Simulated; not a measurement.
# C₈H₁₀: a spread of methods and bases

Aim: run C₈H₁₀ under a spread of inputs, and see what each costs and gives.

Program: an electronic-structure code, Gaussian basis. Level of theory: the settings change from run to run. These are calculated values, not measurements.

### 1 The molecule

The structure was relaxed beforehand with PBE0-D4 in a triple-zeta def2 set.

SMILES `Cc1ccc(C)cc1`, 18 atoms, charge 0, spin multiplicity 1.

Atoms are counted from 1 here; the program's logs count them from 0.

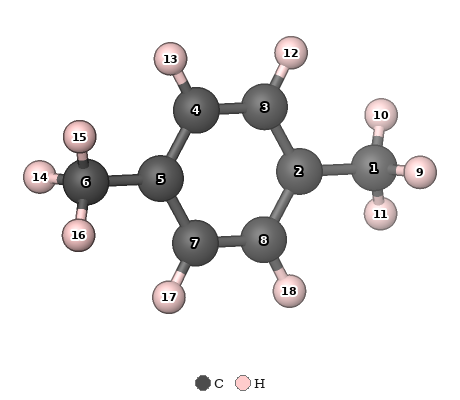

The geometry (carbon dark grey, hydrogen pink); atoms are numbered from 1 in the order of the file.

### 2 r2SCANh/def2-TZVPD

Options: density fitting with cc-pVTZ-jkfit, D4 dispersion.

File in.yaml:

```yaml
crystal:
  periodic: [false, false, false]
  atoms:
    - {symbol: C, position_ang: [1.643478, -2.306595, -0.671220]}
    - {symbol: C, position_ang: [0.790102, -1.120485, -0.340011]}
    - {symbol: C, position_ang: [1.205156, 0.171961, -0.643703]}
    - {symbol: C, position_ang: [0.431140, 1.270997, -0.308276]}
    - {symbol: C, position_ang: [-0.790260, 1.120342, 0.340112]}
    - {symbol: C, position_ang: [-1.643446, 2.306626, 0.671188]}
    - {symbol: C, position_ang: [-1.205282, -0.172013, 0.643784]}
    - {symbol: C, position_ang: [-0.431209, -1.271126, 0.308337]}
    - {symbol: H, position_ang: [2.328920, -2.539438, 0.149942]}
    - {symbol: H, position_ang: [2.250571, -2.124254, -1.560061]}
    - {symbol: H, position_ang: [1.036318, -3.196010, -0.850458]}
    - {symbol: H, position_ang: [2.153247, 0.321398, -1.151043]}
    - {symbol: H, position_ang: [0.782647, 2.267577, -0.557040]}
    - {symbol: H, position_ang: [-2.321016, 2.546383, -0.154505]}
    - {symbol: H, position_ang: [-1.035606, 3.193382, 0.861155]}
    - {symbol: H, position_ang: [-2.258671, 2.120406, 1.553575]}
    - {symbol: H, position_ang: [-2.153360, -0.321452, 1.151135]}
    - {symbol: H, position_ang: [-0.782729, -2.267700, 0.557079]}
basis:
  gaussian: {orbitals: def2-TZVPD, fitting: {mean_field: cc-pVTZ-jkfit}}
hamiltonian: {xc: {name: r2SCANh}, dispersion: d4}
output: {forces: true}
```

On the command line:

```sh
$ dft run in.yaml --threads 2 --pin off --events-out ev --progress --plain --max-ram 32768MiB --backend cuda --devices 0, --max-vram 18GiB
```

Standard output, shortened:

```text
Functional definition: r2SCANh
  name "r2SCANh"
  cite "Bursch, Neugebauer, Ehlert & Grimme, J. Chem. Phys. 156, 134105 (2022) doi:10.1063/5.0086040"
  cite "Furness, Kaplan, Ning, Perdew & Sun, J. Phys. Chem. Lett. 11, 8208 (2020) doi:10.1021/acs.jpclett.0c02405"
  cite "Furness, Kaplan, Ning, Perdew & Sun, J. Phys. Chem. Lett. 11, 9248 (2020) doi:10.1021/acs.jpclett.0c03077"
  parent r2scan
[...]
932 factors; integrals over basis functions are off by at most 3.3e-1 eV
[...]
mean field -8456.99989166 eV, -310.7890136582 hartree, gradient 4.0e-5 eV, S^2 0.000000; 0 other end points of the search recorded, 0 dependent functions left out
[...]
reference -8456.99990742 eV, -310.7890142374 hartree; 29, 29 occupied and 357, 357 virtual orbitals, 932 factors
Total energy: -8457.13057932 eV, -310.7938163409 hartree
Atom 0 at     1.643478    -2.306595    -0.671220 Å, force     0.045959    -0.074667    -0.034026 eV/Å
Atom 1 at     0.790102    -1.120485    -0.340011 Å, force     0.006297    -0.013962    -0.010459 eV/Å
Atom 2 at     1.205156     0.171961    -0.643703 Å, force     0.086796     0.018233    -0.043299 eV/Å
Atom 3 at     0.431140     1.270997    -0.308276 Å, force     0.034257     0.088559    -0.027055 eV/Å
Atom 4 at    -0.790260     1.120342     0.340112 Å, force    -0.006374     0.013942     0.010446 eV/Å
Atom 5 at    -1.643446     2.306626     0.671188 Å, force    -0.046293     0.074385     0.034251 eV/Å
Atom 6 at    -1.205282    -0.172013     0.643784 Å, force    -0.086728    -0.018402     0.043403 eV/Å
Atom 7 at    -0.431209    -1.271126     0.308337 Å, force    -0.034462    -0.088522     0.027036 eV/Å
Atom 8 at     2.328920    -2.539438     0.149942 Å, force    -0.031793     0.010317    -0.038975 eV/Å
Atom 9 at     2.250571    -2.124254    -1.560061 Å, force    -0.028354    -0.006435     0.050884 eV/Å
Atom 10 at     1.036318    -3.196010    -0.850458 Å, force     0.031810     0.046678     0.015745 eV/Å
Atom 11 at     2.153247     0.321398    -1.151043 Å, force    -0.037137    -0.009156     0.020821 eV/Å
Atom 12 at     0.782647     2.267577    -0.557040 Å, force    -0.017095    -0.038605     0.010715 eV/Å
Atom 13 at    -2.321016     2.546383    -0.154505 Å, force     0.031614    -0.010505     0.039089 eV/Å
Atom 14 at    -1.035606     3.193382     0.861155 Å, force    -0.031725    -0.046378    -0.016400 eV/Å
Atom 15 at    -2.258671     2.120406     1.553575 Å, force     0.028984     0.006759    -0.050628 eV/Å
Atom 16 at    -2.153360    -0.321452     1.151135 Å, force     0.037174     0.009083    -0.020901 eV/Å
Atom 17 at    -0.782729    -2.267700     0.557079 Å, force     0.017070     0.038675    -0.010647 eV/Å
Dipole moment:     0.000207     0.000181    -0.000122 e Å
```

Wall time 7.5 s (1 × H100 (card shared with other runs) with 2 threads of AMD EPYC 7R13, shared host); peak host memory 0.89 GiB.

Largest force 0.099 eV/Å, dipole 0.00 D.

### 3 CCSD(T)/6-31G*

in.yaml: that of step 2 with these lines changed.

```diff
@@ -22,4 +22,4 @@
 basis:
-  gaussian: {orbitals: def2-TZVPD, fitting: {mean_field: cc-pVTZ-jkfit}}
-hamiltonian: {xc: {name: r2SCANh}, dispersion: d4}
-output: {forces: true}
+  gaussian: {orbitals: "6-31G*"}
+hamiltonian: {xc: {name: HF}}
+correlation: {method: ccsd_t}
```

The command is unchanged.

Standard output, shortened:

```text
Functional definition: HF
  name "HF"
  cite "Fock, Z. Phys. 61, 126 (1930) doi:10.1007/BF01340294"
  parent pbe
[...]
1474 factors; integrals over basis functions are off by at most 1.0e-3 eV
[...]
mean field -8402.23368950 eV, -308.7763928507 hartree, gradient 1.7e-6 eV, S^2 0.000000; 0 other end points of the search recorded, 0 dependent functions left out; unrestricted orbitals would lower it
8 core orbitals not correlated: weight in the atoms' cores, before any rotation towards them, 1.000 or more for the frozen orbitals, at most 0.000 for the correlated occupied ones
reference -8402.23368950 eV, -308.7763928507 hartree; 21, 21 occupied and 111, 111 virtual orbitals, 1474 factors
second order -27.81283434 eV of doubles, -0.00000000 eV of singles
cycle   1  -28.32672268 eV  change   -5.1e-1 eV  update   1.3e-1
[...]
cycle   8  -29.36865170 eV  change   -3.8e-5 eV  update   3.6e-5
perturbative correction -1.22744565 eV, -0.0451077956 hartree
Total energy: -8432.82978685 eV, -309.9007786893 hartree
```

Run time: 11 s. Hardware: 1 × H100 (card shared with other runs) with 2 threads of AMD EPYC 7R13, shared host.

T1 0.010.

### 4 revPBE/def2-SVP

This run has unrestricted orbitals, D3(BJ) with three-body dispersion, the search for lower states set to full.

in.yaml: that of step 3 with these lines changed.

```diff
@@ -22,4 +22,5 @@
 basis:
-  gaussian: {orbitals: "6-31G*"}
-hamiltonian: {xc: {name: HF}}
-correlation: {method: ccsd_t}
+  gaussian: {orbitals: def2-SVP}
+magnetization: {spin_polarized: true, initial_magnetization: 0}
+hamiltonian: {xc: {name: revPBE}, dispersion: d3bjatm}
+scf: {lower_state_search: full}
```

On the command line:

```sh
$ dft run in.yaml --threads 2 --pin off --events-out ev --progress --plain --max-ram 32768MiB --backend cpu
```

Standard output:

```text
Functional definition: revPBE
  name "revPBE"
  cite "Zhang & Yang, Phys. Rev. Lett. 80, 890 (1998) doi:10.1103/PhysRevLett.80.890"
  cite "Perdew, Burke & Ernzerhof, Phys. Rev. Lett. 77, 3865 (1996) doi:10.1103/PhysRevLett.77.3865"
  parameter kappa = 1.245
  parameter beta = 0.06672455060314922
  exchange = pbe_x(kappa = kappa, mu = beta*pi^2/3)
  correlation = pbe_c(beta = beta)
1844 factors; their error is unknown
mean field evaluation 1: about -8435.8944 eV, gradient 5.2e1 eV
mean field evaluation 2: about -8423.5449 eV, gradient 7.0e1 eV
mean field evaluation 4: about -8450.9894 eV, gradient 4.2e0 eV
mean field evaluation 8: about -8451.0641 eV, gradient 5.6e-2 eV
mean field evaluation 16: about -8450.9654 eV, gradient 5.3e-5 eV
mean field -8450.96536502 eV, -310.5672488943 hartree, gradient 5.3e-5 eV, S^2 0.000000; 0 other end points of the search recorded, 0 dependent functions left out
reference -8450.96541286 eV, -310.5672506526 hartree; 29, 29 occupied and 133, 133 virtual orbitals, 1844 factors
Total energy: -8452.16562061 eV, -310.6113574740 hartree
```

Wall time 4.5 s (2 threads of AMD EPYC 7R13, shared host).

⟨S²⟩ 0.000.

### 5 BLYP/cc-pVDZ

This run has charge -1, multiplicity 2, atoms shaken by 0.08 Å, finite nuclei.

File in.yaml:

```yaml
crystal:
  periodic: [false, false, false]
  atoms:
    - {symbol: C, position_ang: [1.588935, -2.246523, -0.660950]}
    - {symbol: C, position_ang: [0.719678, -1.059101, -0.312145]}
    - {symbol: C, position_ang: [1.308921, 0.196590, -0.621553]}
    - {symbol: C, position_ang: [0.477360, 1.300986, -0.331240]}
    - {symbol: C, position_ang: [-0.745520, 1.105662, 0.416150]}
    - {symbol: C, position_ang: [-1.644154, 2.320526, 0.590544]}
    - {symbol: C, position_ang: [-1.162203, -0.211958, 0.577484]}
    - {symbol: C, position_ang: [-0.360554, -1.206972, 0.267105]}
    - {symbol: H, position_ang: [2.197031, -2.553991, 0.029221]}
    - {symbol: H, position_ang: [2.200484, -2.102113, -1.419006]}
    - {symbol: H, position_ang: [0.948420, -3.296718, -0.862816]}
    - {symbol: H, position_ang: [2.113713, 0.366149, -1.230909]}
    - {symbol: H, position_ang: [0.678821, 2.341445, -0.682856]}
    - {symbol: H, position_ang: [-2.258119, 2.486529, -0.096312]}
    - {symbol: H, position_ang: [-0.849937, 3.291608, 0.981729]}
    - {symbol: H, position_ang: [-2.387947, 2.032124, 1.478528]}
    - {symbol: H, position_ang: [-2.173057, -0.252973, 1.070231]}
    - {symbol: H, position_ang: [-0.780349, -2.110645, 0.673059]}
basis:
  gaussian: {orbitals: cc-pVDZ, nuclear_model: gaussian}
total_charge: -1
magnetization: {spin_polarized: true, initial_magnetization: 1}
hamiltonian: {xc: {name: BLYP}}
```

Same command.

Standard output, shortened:

```text
Functional definition: BLYP
  name "BLYP"
  cite "Becke, Phys. Rev. A 38, 3098 (1988) doi:10.1103/PhysRevA.38.3098"
  cite "Lee, Yang & Parr, Phys. Rev. B 37, 785 (1988) doi:10.1103/PhysRevB.37.785"
[...]
2020 factors; their error is unknown
[...]
mean field -8449.12866817 eV, -310.4997515303 hartree, gradient 5.2e-6 eV, S^2 0.753512; 8 other end points of the search recorded, 0 dependent functions left out
reference -8449.12911194 eV, -310.4997678386 hartree; 30, 29 occupied and 132, 133 virtual orbitals, 2020 factors
Total energy: -8449.12911194 eV, -310.4997678386 hartree
```

Wall time 16 s (2 threads of AMD EPYC 7R13, shared host).

⟨S²⟩ 0.754.

### 6 r2SCAN0/def2-TZVPP

Options: density fitting with cc-pVTZ-jkfit, D3(BJ) with three-body dispersion.

File in.yaml:

```yaml
crystal:
  periodic: [false, false, false]
  atoms:
    - {symbol: C, position_ang: [1.643478, -2.306595, -0.671220]}
    - {symbol: C, position_ang: [0.790102, -1.120485, -0.340011]}
    - {symbol: C, position_ang: [1.205156, 0.171961, -0.643703]}
    - {symbol: C, position_ang: [0.431140, 1.270997, -0.308276]}
    - {symbol: C, position_ang: [-0.790260, 1.120342, 0.340112]}
    - {symbol: C, position_ang: [-1.643446, 2.306626, 0.671188]}
    - {symbol: C, position_ang: [-1.205282, -0.172013, 0.643784]}
    - {symbol: C, position_ang: [-0.431209, -1.271126, 0.308337]}
    - {symbol: H, position_ang: [2.328920, -2.539438, 0.149942]}
    - {symbol: H, position_ang: [2.250571, -2.124254, -1.560061]}
    - {symbol: H, position_ang: [1.036318, -3.196010, -0.850458]}
    - {symbol: H, position_ang: [2.153247, 0.321398, -1.151043]}
    - {symbol: H, position_ang: [0.782647, 2.267577, -0.557040]}
    - {symbol: H, position_ang: [-2.321016, 2.546383, -0.154505]}
    - {symbol: H, position_ang: [-1.035606, 3.193382, 0.861155]}
    - {symbol: H, position_ang: [-2.258671, 2.120406, 1.553575]}
    - {symbol: H, position_ang: [-2.153360, -0.321452, 1.151135]}
    - {symbol: H, position_ang: [-0.782729, -2.267700, 0.557079]}
basis:
  gaussian: {orbitals: def2-TZVPP, fitting: {mean_field: cc-pVTZ-jkfit}}
hamiltonian: {xc: {name: r2SCAN0}, dispersion: d3bjatm}
```

On the command line:

```sh
$ dft run in.yaml --threads 2 --pin off --events-out ev --progress --plain --max-ram 32768MiB --backend cuda --devices 0, --max-vram 18GiB
```

Standard output, shortened:

```text
Functional definition: r2SCAN0
  name "r2SCAN0"
  cite "Bursch, Neugebauer, Ehlert & Grimme, J. Chem. Phys. 156, 134105 (2022) doi:10.1063/5.0086040"
  cite "Furness, Kaplan, Ning, Perdew & Sun, J. Phys. Chem. Lett. 11, 8208 (2020) doi:10.1021/acs.jpclett.0c02405"
  cite "Furness, Kaplan, Ning, Perdew & Sun, J. Phys. Chem. Lett. 11, 9248 (2020) doi:10.1021/acs.jpclett.0c03077"
  parent r2scan
[...]
932 factors; integrals over basis functions are off by at most 6.8e-1 eV
[...]
mean field -8456.61876573 eV, -310.7750075384 hartree, gradient 1.2e-5 eV, S^2 0.000000; 0 other end points of the search recorded, 0 dependent functions left out
reference -8456.61877732 eV, -310.7750079644 hartree; 29, 29 occupied and 359, 359 virtual orbitals, 932 factors
Total energy: -8456.77638024 eV, -310.7807997648 hartree
```

Wall time 6.5 s (1 × H100 (card shared with other runs) with 2 threads of AMD EPYC 7R13, shared host); peak host memory 0.85 GiB.

(Continued in part 2 of 2.)
